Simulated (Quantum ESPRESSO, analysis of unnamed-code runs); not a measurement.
# BaF2 (Fm-3m):H_i (+1), modes by finite differences (Quantum ESPRESSO)

Aim: the highest vibrational modes at H_i in BaF2 (Fm-3m), charge +1, from forces under small displacements. Model: a cell of 54 host atoms with 1 H put in.

Method: Quantum ESPRESSO plane-wave DFT, PBE, GBRV 1.5 PBE potentials; relaxation and finite-displacement force constants of a defect supercell, in Quantum ESPRESSO 7.5.

## Step 1: The starting structure

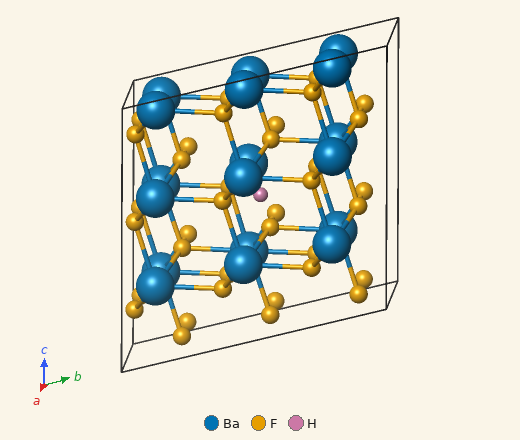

Start, viewed slightly off an axis; barium blue, fluorine orange, hydrogen pink. Bonds to atoms that aren't drawn are left out.

The cell holds 55 atoms: 18 Ba, 36 F and 1 H. Cell: a = 8.868 Å, b = 13.302 Å, c = 13.302 Å, α = 60.0°, β = 60.0°, γ = 60.0°. It derives from BaF2. Nearest the centre at fractional (0.562, 0.375, 0.542): H55 at 0.03 Å, F41 at 1.36 Å, Ba43 at 1.36 Å, F15 at 2.59 Å, F33 at 2.60 Å, F6 at 2.61 Å, F17 at 3.40 Å, Ba13 at 3.41 Å. The cell carries charge +1.

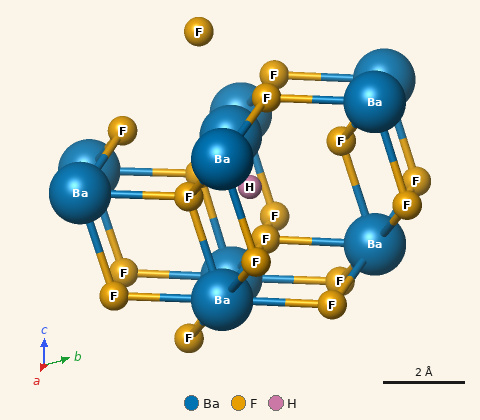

The atoms within 5 Å of the centre. Bonds to atoms that aren't drawn are left out.

The host's cell was relaxed beforehand at this level; the supercell's shortest repeat is 8.9 Å, and it is sampled at the zone centre.

## Step 2: Relaxation

Harmonic modes want a structure without forces; the start is slightly displaced and has no symmetry.

File pw.in:

```
&CONTROL
  calculation = 'relax'
  prefix = 'pwscf'
  outdir = './tmp'
  pseudo_dir = './pseudo'
  tprnfor = .true.
  disk_io = 'low'
  nstep = 90
  forc_conv_thr = 0.00047
  etot_conv_thr = 0.0001
/
&SYSTEM
  ibrav = 0
  nat = 55
  ntyp = 3
  ecutwfc = 45
  ecutrho = 360
  nbnd = 224
  occupations = 'smearing'
  smearing = 'fd'
  degauss = 0.00073499
  tot_charge = 1
  nosym = .true.
/
&ELECTRONS
  conv_thr = 6d-08
  electron_maxstep = 100
  mixing_beta = 0.5
/
&IONS
  ion_dynamics = 'bfgs'
/
ATOMIC_SPECIES
Ba   137.3270 ba_pbe_v1.uspp.F.UPF
F     18.9984 f_pbe_v1.4.uspp.F.UPF
H      1.0080 h_pbe_v1.4.uspp.F.UPF
CELL_PARAMETERS angstrom
   0.0000000000    6.2706177065    6.2706177065
   9.4059265597    0.0000000000    9.4059265597
   9.4059265597    9.4059265597    0.0000000000
ATOMIC_POSITIONS angstrom
Ba     0.0000184523    0.0044811831   -0.0041120678
F      1.5542955490    1.5608343648    1.5527797283
F      4.7038654339    4.7230665085    4.6955801821
Ba     3.1260017297    3.1426564840    0.0053533051
F      4.7045444936    4.6890062592    1.5672156493
F      7.8487016810    7.8181089149    4.6960990434
Ba     6.2420993654    6.2512746404   -0.0276260256
F      7.8347457661    7.8192604358    1.5717233920
F     10.9759322526   10.9707770221    4.6652118842
Ba     3.1272284598   -0.0007275142    3.1370084880
F      4.6800112434    1.5604881275    4.6882854937
F      7.8261395745    4.7188767592    7.8261591129
Ba     6.2701298809    3.1485747012    3.1265548467
F      7.8365966038    4.7046202420    4.7039200065
F     10.9552051489    7.8394142365    7.8586544844
Ba     9.3827193895    6.2835084468    3.1370991636
F     10.9639589304    7.8682783813    4.7143971755
F     14.0909005060   10.9746987297    7.8469224768
Ba     6.2677859746    0.0102436540    6.2696199467
F      7.8482808465    1.5892322655    7.8281371993
F     10.9766280654    4.6960136662   10.9754900125
Ba     9.3881186418    3.1266193293    6.2676747669
F     10.9870624444    4.7201416100    7.8184192162
F     14.0969702040    7.8479756844   10.9436946895
Ba    12.5342878649    6.2691584026    6.2894729311
F     14.1192308980    7.8333639318    7.8327434947
F     17.2404457617   10.9964339273   10.9671606122
Ba    -0.0045552058    3.1405976892    3.1334972966
F      1.5646951632    4.6862522727    4.7027904578
F      4.6963095615    7.8557640497    7.8480684606
Ba     3.1349466990    6.2806434218    3.1302108100
F      4.7187451752    7.8381911397    4.7117140152
F      7.8189087344   10.9787811870    7.8129490713
Ba     6.2400877723    9.4013594065    3.1218099391
F      7.8407329250   11.0072523357    4.6904874321
F     10.9642218325   14.1119708987    7.8456673324
Ba     3.1326627622    3.1322198983    6.2811546508
F      4.7107618944    4.6874581424    7.8370844133
F      7.8388014358    7.8224548637   10.9774785728
Ba     6.2577483593    6.2851987071    6.2735088951
F      7.8396117304    7.8294067078    7.8364929857
F     10.9436147919   10.9566098742   10.9790235833
Ba     9.3739980541    9.4186256875    6.2444262593
F     10.9849320638   10.9608985308    7.8499569993
F     14.1108541076   14.0858373154   10.9923182175
Ba     6.2922433138    3.1343217796    9.4018178156
F      7.8358741286    4.6883359950   10.9900597877
F     10.9654376073    7.8375042769   14.0969903935
Ba     9.3965354632    6.2514518292    9.4247825994
F     10.9712696727    7.8527609573   10.9737808552
F     14.0984737866   10.9686807074   14.1004863738
Ba    12.5413547994    9.4002975571    9.4014277339
F     14.0882112193   10.9614782974   10.9983918495
F     17.2341301945   14.0930784327   14.1139497345
H      8.6432115647    8.6002921171    7.0513170920
K_POINTS gamma
```

Launch:

```
> OMP_NUM_THREADS=1 mpirun -n 4 pw.x -in pw.in > pw.out
```

Output:

```text
[shortened: banners, details of potentials and solvers, and blank lines are left out]
     gamma-point specific algorithms are used
     one sub-group per band group will be used
     scalapack distributed-memory algorithm (size of sub-group:  2*  2 procs)
     bravais-lattice index     =            0
     lattice parameter (alat)  =      16.7581  a.u.
     unit-cell volume          =    7487.5561 (a.u.)^3
     number of atoms/cell      =           55
     number of atomic types    =            3
     number of electrons       =       432.00
     number of Kohn-Sham states=          224
     kinetic-energy cutoff     =      45.0000  Ry
     charge density cutoff     =     360.0000  Ry
     scf convergence threshold =      6.0E-08
     mixing beta               =       0.5000
     number of iterations used =            8  plain     mixing
     energy convergence thresh.=      1.0E-04
     force convergence thresh. =      4.7E-04
     Exchange-correlation=  SLA  PW   PBX  PBC
                           (   1   4   3   4   0   0   0)
     nstep                     =           90
     crystal axes: (cart. coord. in units of alat)
               a(1) = (   0.000000   0.707107   0.707107 )
               a(2) = (   1.060660   0.000000   1.060660 )
               a(3) = (   1.060660   1.060660   0.000000 )
     PseudoPot. # 1 for Ba read from file:
     ba_pbe_v1.uspp.F.UPF
     Pseudo is Ultrasoft + core correction, Zval = 10.0
[...]
PseudoPot. # 2 for F  read from file:
     f_pbe_v1.4.uspp.F.UPF
     Pseudo is Ultrasoft, Zval =  7.0
     PseudoPot. # 3 for H  read from file:
     h_pbe_v1.4.uspp.F.UPF
     Pseudo is Ultrasoft, Zval =  1.0
     atomic species   valence    mass     pseudopotential
     Ba               10.00   137.32700     Ba( 1.00)
     F                 7.00    18.99840     F ( 1.00)
     H                 1.00     1.00800     H ( 1.00)
     No symmetry found
     site n.     atom                  positions (alat units)
         1        Ba     tau(   1) = (   0.0000021   0.0005053  -0.0004637  )
         2        F      tau(   2) = (   0.1752703   0.1760076   0.1750993  )
         3        F      tau(   3) = (   0.5304318   0.5325970   0.5294975  )
         4        Ba     tau(   4) = (   0.3525039   0.3543819   0.0006037  )
[...]
number of k points=     1  Fermi-Dirac smearing, width (Ry)=  0.0007
                       cart. coord. in units 2pi/alat
        k(    1) = (   0.0000000   0.0000000   0.0000000), wk =   2.0000000
     Dense  grid:   431783 G-vectors     FFT dimensions: ( 108, 160, 160)
     Smooth grid:   152627 G-vectors     FFT dimensions: (  72, 108, 108)
     starting charge     432.7300, renormalised to     432.0000
     Self-consistent Calculation
     iteration #  1     ecut=    45.00 Ry     beta= 0.50
     total energy              =   -3022.88291469 Ry
     estimated scf accuracy    <       9.10544397 Ry
     iteration #  2     ecut=    45.00 Ry     beta= 0.50
     total energy              =   -3025.66667168 Ry
     estimated scf accuracy    <       2.22267731 Ry
     iteration #  3     ecut=    45.00 Ry     beta= 0.50
     total energy              =   -3025.96557229 Ry
     estimated scf accuracy    <       0.14418868 Ry
[...]
[... 374 further cycles ...]
[...]
estimated scf accuracy    <       0.00000025 Ry
     iteration #  4     ecut=    45.00 Ry     beta= 0.50
     total energy              =   -3026.51714731 Ry
     estimated scf accuracy    <       0.00000003 Ry
     iteration #  5     ecut=    45.00 Ry     beta= 0.50
     total energy              =   -3026.51714732 Ry
     estimated scf accuracy    <          2.8E-09 Ry
     iteration #  6     ecut=    45.00 Ry     beta= 0.50
     End of self-consistent calculation
          k = 0.0000 0.0000 0.0000 ( 19068 PWs)   bands (ev):
   -20.2747 -20.1780 -20.1186 -20.1041 -20.0418 -20.0370 -19.9989 -19.9797
   -19.9694 -19.9641 -19.9297 -19.9006 -19.8941 -19.8894 -19.8892 -19.8671
   -19.8626 -19.8248 -19.0633 -17.9273 -16.4340 -16.4256 -16.4197 -16.3477
   -16.2439 -16.2354 -16.1959 -16.1884 -16.1470 -16.1237 -16.1169 -16.1076
[...]
the Fermi energy is     6.7830 ev
!    total energy              =   -3026.51714732 Ry
     estimated scf accuracy    <          3.9E-10 Ry
     smearing contrib. (-TS)   =       0.00000000 Ry
     internal energy E=F+TS    =   -3026.51714732 Ry
     The total energy is F=E-TS. E is the sum of the following terms:
     one-electron contribution =   -1104.58904899 Ry
     hartree contribution      =     797.48408991 Ry
     xc contribution           =    -839.56219159 Ry
     ewald contribution        =   -1879.84999666 Ry
     convergence has been achieved in   6 iterations
     Forces acting on atoms (cartesian axes, Ry/au):
     atom    1 type  1   force =    -0.00008013    0.00021852   -0.00014722
     atom    2 type  2   force =     0.00002465   -0.00028334   -0.00036935
     atom    3 type  2   force =    -0.00017025   -0.00003608   -0.00003377
     atom    4 type  1   force =    -0.00026518    0.00003451   -0.00009524
[...]
Total force =     0.002042     Total SCF correction =     0.000035
     Energy error            =      1.3E-05 Ry
     Gradient error          =      5.6E-04 Ry/Bohr
     number of scf cycles    =  55
     number of bfgs steps    =  54
     energy             old  =   -3026.5171347984 Ry
     energy             new  =   -3026.5171473173 Ry
     CASE: energy            _new < energy            _old
     new trust radius        =       0.0036688970 bohr
     new conv_thr            =       0.0000000006 Ry
ATOMIC_POSITIONS (angstrom)
Ba              -0.0179048341        0.0143078284       -0.0158144778
F                1.5926336595        1.5697681477        1.5404751015
F                4.7378759439        4.7234532800        4.6950586417
Ba               3.1766971426        3.1164268140       -0.0123411554
[...]
Self-consistent Calculation
     iteration #  1     ecut=    45.00 Ry     beta= 0.50
     total energy              =   -3026.51715585 Ry
     estimated scf accuracy    <       0.00000600 Ry
     iteration #  2     ecut=    45.00 Ry     beta= 0.50
     total energy              =   -3026.51715634 Ry
     estimated scf accuracy    <       0.00000074 Ry
     iteration #  3     ecut=    45.00 Ry     beta= 0.50
     total energy              =   -3026.51715641 Ry
     estimated scf accuracy    <       0.00000010 Ry
     iteration #  4     ecut=    45.00 Ry     beta= 0.50
     total energy              =   -3026.51715643 Ry
     estimated scf accuracy    <       0.00000001 Ry
     iteration #  5     ecut=    45.00 Ry     beta= 0.50
     total energy              =   -3026.51715643 Ry
     estimated scf accuracy    <          1.3E-09 Ry
     iteration #  6     ecut=    45.00 Ry     beta= 0.50
     End of self-consistent calculation
          k = 0.0000 0.0000 0.0000 ( 19068 PWs)   bands (ev):
   -20.2754 -20.1782 -20.1188 -20.1050 -20.0406 -20.0398 -19.9989 -19.9779
   -19.9670 -19.9644 -19.9299 -19.9007 -19.8943 -19.8894 -19.8891 -19.8673
   -19.8628 -19.8243 -19.0663 -17.9295 -16.4324 -16.4245 -16.4185 -16.3467
   -16.2453 -16.2365 -16.1961 -16.1881 -16.1466 -16.1239 -16.1177 -16.1068
[...]
the Fermi energy is     6.7828 ev
!    total energy              =   -3026.51715643 Ry
     estimated scf accuracy    <          2.4E-10 Ry
     smearing contrib. (-TS)   =       0.00000000 Ry
     internal energy E=F+TS    =   -3026.51715643 Ry
     The total energy is F=E-TS. E is the sum of the following terms:
     one-electron contribution =   -1104.59972222 Ry
     hartree contribution      =     797.48909708 Ry
     xc contribution           =    -839.56241768 Ry
     ewald contribution        =   -1879.84411362 Ry
     convergence has been achieved in   6 iterations
     Forces acting on atoms (cartesian axes, Ry/au):
     atom    1 type  1   force =    -0.00021826    0.00006712   -0.00010321
     atom    2 type  2   force =     0.00009661   -0.00027033   -0.00033240
     atom    3 type  2   force =    -0.00012125   -0.00007767   -0.00009341
     atom    4 type  1   force =    -0.00041397    0.00007561   -0.00012480
[...]
Total force =     0.001857     Total SCF correction =     0.000022
     Energy error            =      9.1E-06 Ry
     Gradient error          =      4.1E-04 Ry/Bohr
     bfgs converged in  56 scf cycles and  55 bfgs steps
     (criteria: energy <  1.0E-04 Ry, force <  4.7E-04 Ry/Bohr)
     End of BFGS Geometry Optimization
     Final energy             =   -3026.5171564325 Ry
Begin final coordinates
ATOMIC_POSITIONS (angstrom)
Ba              -0.0179048341        0.0143078284       -0.0158144778
F                1.5926336595        1.5697681477        1.5404751015
F                4.7378759439        4.7234532800        4.6950586417
Ba               3.1766971426        3.1164268140       -0.0123411554
[...]
End final coordinates
   JOB DONE.
```

It took 47 min on 4 MPI ranks of Arm Neoverse V1, shared host; peak memory 3.4 GiB.

Relaxation path (22 of 56):

| step | energy less that of the first step (eV) |
| --- | --- |
| 0 | 0.0000 |
| 3 | -5.3946 |
| 5 | -5.6747 |
| 8 | -5.9181 |
| 10 | -6.0111 |
| 13 | -6.1019 |
| 16 | -6.2815 |
| 18 | -6.5447 |
| 21 | -6.8226 |
| 24 | -6.9712 |
| 26 | -7.0210 |
| 29 | -7.0576 |
| 31 | -7.0737 |
| 34 | -7.0920 |
| 37 | -7.1068 |
| 39 | -7.1136 |
| 42 | -7.1207 |
| 45 | -7.1254 |
| 47 | -7.1277 |
| 50 | -7.1297 |
| 52 | -7.1302 |
| 55 | -7.1307 |

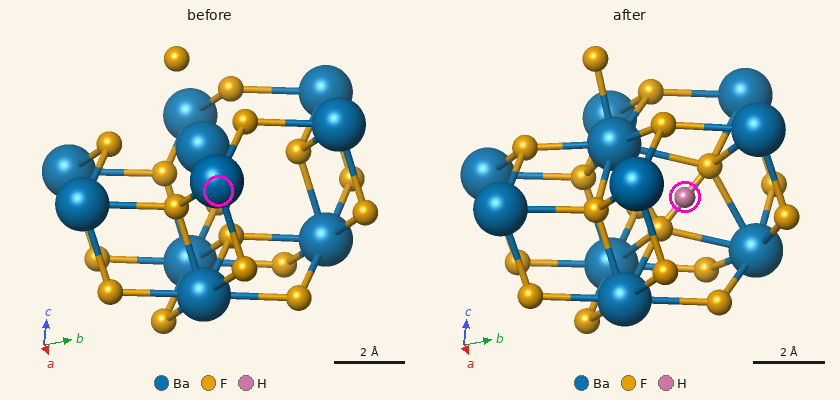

Before and after: the atoms that start within 5 Å of the centre. H55, which moves most, is ringed if it is among them. Bonds to atoms that aren't drawn are left out. H lies hidden behind other atoms in this view.

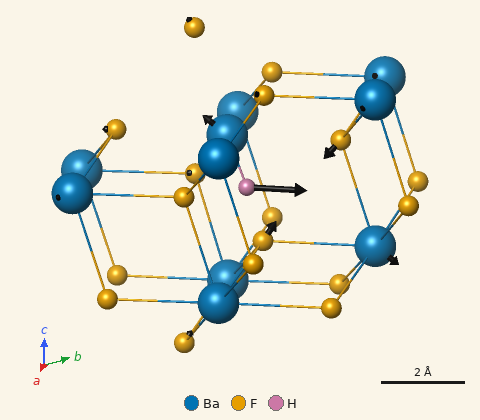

Displacements in the relaxation near the centre, scaled; the longest in the cell stands for 1.30 Å. Bonds to atoms that aren't drawn are left out.

The atoms that moved most (Å):

| atom | dx | dy | dz | length |
| --- | --- | --- | --- | --- |
| H55 | 0.735 | -0.748 | 0.772 | 1.302 |
| F15 | -0.429 | 0.014 | -0.034 | 0.430 |
| F41 | 0.392 | 0.020 | -0.013 | 0.393 |
| Ba43 | 0.011 | 0.260 | -0.250 | 0.361 |
| Ba49 | -0.008 | -0.227 | 0.225 | 0.320 |
| F26 | -0.194 | 0.024 | -0.008 | 0.195 |
| F30 | 0.149 | -0.009 | -0.031 | 0.152 |
| F35 | -0.080 | 0.065 | -0.085 | 0.134 |

First to last step the energy falls by 7.131 eV; the largest move, 1.30 Å, is that of H55.

## Step 3: Displaced atoms

Forces at +u and −u give one row of force constants by a central difference; the threshold is tighter, since small differences of forces are read.

5 atoms, the light atom and those nearest to it (F15, F41, Ba43, Ba49 and H55) are moved by ±0.015 Å along x, y and z, one at a time: 30 runs. The first:

File pw.in:

```
&CONTROL
  calculation = 'scf'
  prefix = 'pwscf'
  outdir = './tmp'
  pseudo_dir = './pseudo'
  tprnfor = .true.
  disk_io = 'low'
/
&SYSTEM
  ibrav = 0
  nat = 55
  ntyp = 3
  ecutwfc = 45
  ecutrho = 360
  nbnd = 224
  occupations = 'smearing'
  smearing = 'fd'
  degauss = 0.00073499
  tot_charge = 1
  nosym = .true.
/
&ELECTRONS
  conv_thr = 1d-09
  electron_maxstep = 100
  mixing_beta = 0.5
  startingpot = 'file'
  startingwfc = 'file'
/
ATOMIC_SPECIES
Ba   137.3270 ba_pbe_v1.uspp.F.UPF
F     18.9984 f_pbe_v1.4.uspp.F.UPF
H      1.0080 h_pbe_v1.4.uspp.F.UPF
CELL_PARAMETERS angstrom
   0.0000000000    6.2706177065    6.2706177065
   9.4059265597    0.0000000000    9.4059265597
   9.4059265597    9.4059265597    0.0000000000
ATOMIC_POSITIONS angstrom
Ba    -0.0179048341    0.0143078284   -0.0158144778
F      1.5926336594    1.5697681477    1.5404751015
[... 3 atom lines left out ...]
F      7.8272358114    7.9078283844    4.7086315050
[... 8 atom lines left out ...]
F     10.5416902272    7.8530886906    7.8249412553
[... 17 atom lines left out ...]
F      7.8114840508   10.9665107294    7.7607227460
[... 7 atom lines left out ...]
F      8.2315912455    7.8494749010    7.8229985223
[... 1 atom line left out ...]
Ba     9.3845411809    9.6786426847    5.9946042440
[... 11 atom lines left out ...]
H      9.3781973643    7.8527334635    7.8232645509
K_POINTS gamma
```

Output:

```text
[shortened: banners, details of potentials and solvers, and blank lines are left out]
[banner, memory and clock lines left out]
     gamma-point specific algorithms are used
     one sub-group per band group will be used
     bravais-lattice index     =            0
     lattice parameter (alat)  =      16.7581  a.u.
     unit-cell volume          =    7487.5561 (a.u.)^3
     number of atoms/cell      =           55
     number of atomic types    =            3
     number of electrons       =       432.00
     number of Kohn-Sham states=          224
     kinetic-energy cutoff     =      45.0000  Ry
     charge density cutoff     =     360.0000  Ry
     scf convergence threshold =      1.0E-09
     mixing beta               =       0.5000
     number of iterations used =            8  plain     mixing
     Exchange-correlation=  SLA  PW   PBX  PBC
                           (   1   4   3   4   0   0   0)
     crystal axes: (cart. coord. in units of alat)
[...]
The initial density is read from file :
     ./tmp/pwscf.save/charge-density
     Self-consistent Calculation
     iteration #  1     ecut=    45.00 Ry     beta= 0.50
     total energy              =   -3026.51412644 Ry
     estimated scf accuracy    <       0.03744248 Ry
     iteration #  2     ecut=    45.00 Ry     beta= 0.50
[...]
total energy              =   -3026.51702695 Ry
     estimated scf accuracy    <          1.3E-09 Ry
     iteration #  9     ecut=    45.00 Ry     beta= 0.50
[...]
k = 0.0000 0.0000 0.0000 ( 19068 PWs)   bands (ev):
   -20.2754 -20.1818 -20.1203 -20.1008 -20.0460 -20.0303 -19.9981 -19.9779
[...]
the Fermi energy is     6.7818 ev
!    total energy              =   -3026.51702695 Ry
     estimated scf accuracy    <          1.6E-10 Ry
[...]
convergence has been achieved in   9 iterations
     Forces acting on atoms (cartesian axes, Ry/au):
     atom    1 type  1   force =    -0.00023588    0.00006410   -0.00010619
[...]
Total force =     0.011606     Total SCF correction =     0.000016
```

Elapsed: 60 s, on 4 MPI ranks; peak memory 3.2 GiB; 4 min of CPU time.

Force on H55 when it is itself moved (eV/Å):

```csv
move,Fx,Fy,Fz
−x,0.1553,-0.0069,0.0052
+x,-0.1518,-0.0073,0.0049
−y,0.0017,0.0843,-0.0229
+y,0.0014,-0.0986,0.0330
−z,0.0017,-0.0351,0.0965
+z,0.0014,0.0208,-0.0864
```

The 30 runs took 29 min together.

## Step 4: The modes

The force constants among the moved atoms are symmetrised, corrected on the diagonal by the sum over all atoms, weighted by the masses and diagonalised.

Frequencies (cm⁻¹): 88, 105, 105, 109, 113, 115, 116, 138, 146, 190, 231, 631, 1089, 1474, 1687.

The highest, neighbours within 1.3 cm⁻¹ together:

```csv
mode (cm⁻¹),modes,mostly on,share
1687,1,H55,0.97
1474,1,H55,0.99
1089,1,H55,0.96
631,1,2 F atoms,1.00
231,1,2 F atoms,0.91
190,1,2 F atoms,1.00
146,1,2 Ba atoms,1.00
138,1,2 F atoms,1.00
```

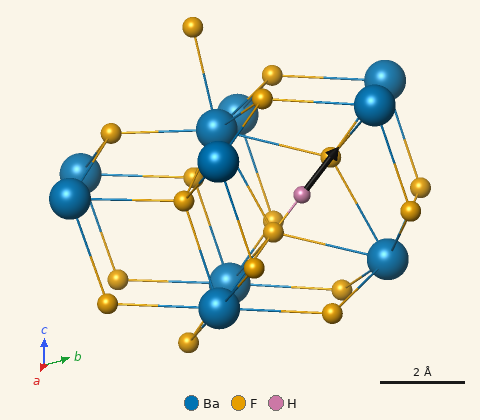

Displacements in the mode at 1687 cm⁻¹; arrows are exaggerated.

With one mass changed (modes that lie mostly on that atom and can be followed):

```
atom  new mass (u)  mode (cm⁻¹)  with the new mass (cm⁻¹)  old over new
 H55         2.014         1688                      1212         1.393
 H55         2.014         1474                      1048         1.406
 H55         2.014         1089                       785         1.387
```

## Step 5: Results

- atoms displaced: 5
- highest modes: 1687, 1474, 1089, 631 cm⁻¹
- highest mode lies on: H55, share 0.97

**Reading.** The highest mode lies at 1687 cm⁻¹, with a share of 0.97 on H55. In the relaxed cell the nearest neighbours of H55 are F41 at 1.15 Å, F15 at 1.15 Å and Ba43 at 2.58 Å. A mass of 2.01 u on H55 moves the 1688 cm⁻¹ mode to 1212 cm⁻¹, a ratio of 1.393 against 1.414 for the atom alone on a fixed wall. The host's spectrum isn't part of this session; modes inside it are discrete here only because the other atoms are held. The runs told in this session's steps took 76 min of wall time together, on 4 MPI ranks. Limits: harmonic modes at zero temperature, one cell at the zone centre, and PBE's own bond lengths, which move frequencies by a few per cent; hydrogen in a bridge or a short hydrogen bond is strongly anharmonic, and modes on the outer displaced atoms depend on the cut.

[Logs are printed without paths, hosts, clocks, repeated set-up lines and the standing remarks that a program may print on its own settings, such as how far it seeks lower states.]

[Hosts, paths, dates, database ids (printed as entryN), source tags and the programs' standing remarks are cut or masked in the printed files.]
